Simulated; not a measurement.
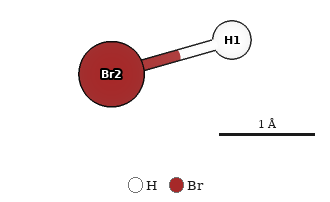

The structure as given in the input (ball-and-stick view, seen at a tilt; atoms are numbered from 1 in the order of the input). Bond lengths as drawn: Br–H 1.43 Å.

# HBr: geometry relaxation

System: HBr.
Method: RKS PBE0-D4/def2-TZVP.

Figures and captions count atoms from 1; the log counts them from 0 in places.

### Log
```
Functional definition: PBE0
  name "PBE0"
  cite "Adamo & Barone, J. Chem. Phys. 110, 6158 (1999) doi:10.1063/1.478522"
  cite "Perdew, Burke & Ernzerhof, Phys. Rev. Lett. 77, 3865 (1996) doi:10.1103/PhysRevLett.77.3865"
  parent pbe
  parameter a = 0.25
  parameter kappa = 0.804
  parameter beta = 0.06672455060314922
  exchange = (1 - a)*pbe_x(kappa = kappa, mu = beta*pi^2/3) + a*exact_x
  correlation = pbe_c(beta = beta)
457 factors; their error is unknown
mean field evaluation 1: about -70054.0281 eV, gradient 6.5e0 eV
mean field evaluation 2: about -70054.0929 eV, gradient 3.6e0 eV
mean field evaluation 4: about -70054.1307 eV, gradient 6.9e-2 eV
mean field evaluation 8: about -70054.5716 eV, gradient 5.2e-3 eV
mean field -70054.57155939 eV, -2574.4580201135 hartree, gradient 2.2e-5 eV, S^2 0.000000; 0 other end points of the search recorded, 0 dependent functions left out
the calculation of the forces begins
reference -70054.57157668 eV, -2574.4580207488 hartree; 18, 18 occupied and 36, 36 virtual orbitals, 457 factors
relax step   1: F+E_penalty+E_count = -70054.57708194 eV  Δ(F+E_penalty+E_count) = +0.000e0 eV  max|allowed force component| = 2.234e-1 eV/Å  Δτ_max = 0.0000 Å  (23 SCF iters, accepted)
these checks for a lower state are left out or cut short: starts, cluster_reference, orbital_swaps, neighbouring_geometries, increment
457 factors; their error is unknown
mean field evaluation 16: about -70054.1322 eV, gradient 3.1e-4 eV
mean field -70054.57274574 eV, -2574.4580637110 hartree, gradient 9.2e-6 eV, S^2 0.000000; 0 other end points of the search recorded, 0 dependent functions left out
the calculation of the forces begins
reference -70054.57276302 eV, -2574.4580643460 hartree; 18, 18 occupied and 36, 36 virtual orbitals, 457 factors
relax step   2: F+E_penalty+E_count = -70054.57826561 eV  Δ(F+E_penalty+E_count) = -1.184e-3 eV  max|allowed force component| = 3.884e-2 eV/Å  Δτ_max = 0.0040 Å  (29 SCF iters, accepted)
these checks for a lower state are left out or cut short: starts, cluster_reference, orbital_swaps, neighbouring_geometries, increment
457 factors; their error is unknown
mean field -70054.57278216 eV, -2574.4580650495 hartree, gradient 9.1e-6 eV, S^2 0.000000; 0 other end points of the search recorded, 0 dependent functions left out
the calculation of the forces begins
reference -70054.57279944 eV, -2574.4580656844 hartree; 18, 18 occupied and 36, 36 virtual orbitals, 457 factors
relax step   3: F+E_penalty+E_count = -70054.57830148 eV  Δ(F+E_penalty+E_count) = -3.587e-5 eV  max|allowed force component| = 3.236e-4 eV/Å  Δτ_max = 0.0008 Å  (29 SCF iters, accepted)
457 factors; their error is unknown
mean field evaluation 32: about -70054.1322 eV, gradient 1.2e-4 eV
```

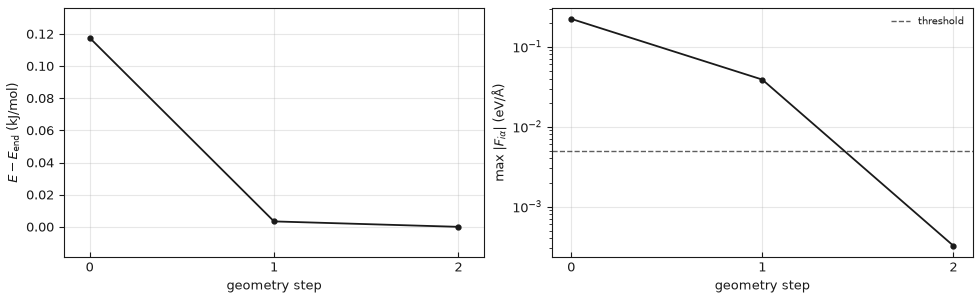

Progress of the relaxation, step by step (the first geometry is step 0 here and step 1 in the log). The largest moves after the best rigid fit, 0.005 Å, are those of H1 and Br2. By element the largest moves are Br 0.005 Å, H 0.005 Å. Distances before and after: H1–Br2 1.430 → 1.421 Å. After 2 geometry steps the energy has fallen by 0.12 kJ/mol. Largest force component: 0.22 eV/Å at the start, 0.00032 eV/Å at the end. (Atoms are counted from 1 in the order of the input.)

```
mean field -70054.57278216 eV, -2574.4580650495 hartree, gradient 9.1e-6 eV, S^2 0.000000; 1 other end points of the search recorded, 0 dependent functions left out
the calculation of the forces begins
reference -70054.57279944 eV, -2574.4580656844 hartree; 18, 18 occupied and 36, 36 virtual orbitals, 457 factors
Total energy: -70054.57831875 eV, -2574.4582685155 hartree
Atom 0 at     2.238154     0.839025     0.305604 Å, force    -0.000145    -0.000057    -0.000324 eV/Å
Atom 1 at     2.811793     1.063317     1.585662 Å, force     0.000145     0.000057     0.000324 eV/Å
Dipole moment:    -0.080093    -0.031316    -0.178724 e Å
```

### Trajectory as extended XYZ (Å, eV, eV/Å), 3 frames, from step=1 to step=3
```
2
Properties=species:S:1:pos:R:3:forces:R:3 step=1 energy=-70054.57708
H     2.2362    0.8383    0.3012    0.1001   0.0392   0.2234
Br    2.8138    1.0641    1.5901   -0.1001  -0.0392  -0.2234
2
Properties=species:S:1:pos:R:3:forces:R:3 step=2 energy=-70054.57827
H     2.2378    0.8389    0.3048    0.0174   0.0068   0.0388
Br    2.8121    1.0634    1.5864   -0.0174  -0.0068  -0.0388
2
Properties=species:S:1:pos:R:3:forces:R:3 step=3 energy=-70054.57830
H     2.2382    0.8390    0.3056   -0.0001  -0.0001  -0.0003
Br    2.8118    1.0633    1.5857    0.0001   0.0001   0.0003
```

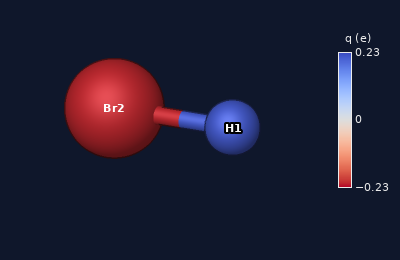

Mulliken charges, as the colour of each atom (ball-and-stick view, seen at a tilt; atoms are numbered from 1 in the order of the input). By element: H +0.22 and Br −0.22 e.

This output came from the following input.

### Input
```yaml
crystal:
  periodic: [false, false, false]
  atoms:
    - {symbol: H, position_ang: [2.236181, 0.838254, 0.301202]}
    - {symbol: Br, position_ang: [2.813766, 1.064088, 1.590064]}
basis:
  gaussian: {orbitals: def2-TZVP}
hamiltonian: {xc: pbe0, dispersion: d4}
relax: {f_tol: 0.005, max_steps: 200}
```

Launched with:
```bash
dft run in.yaml --threads 8 --pin off --events-out ev --progress --plain --max-ram 19148MiB
```

### Summary

| quantity | value |
| --- | --- |
| outcome | converged |
| total energy | −70054.5783 eV |
| mean-field energy | −70054.5728 eV |
| dispersion energy | −0.0055 eV |
| SCF solution under orbital rotations | stable |
| largest force (length of the vector) at the end | under 0.001 eV/Å |
| dipole moment | 0.95 D |
| hardware | 8 threads of Arm Neoverse V2, 23 GiB of memory available, shared host |
| wall time | 0.6 s (CPU time 2.7 s) |
| peak memory | 0.63 GiB |
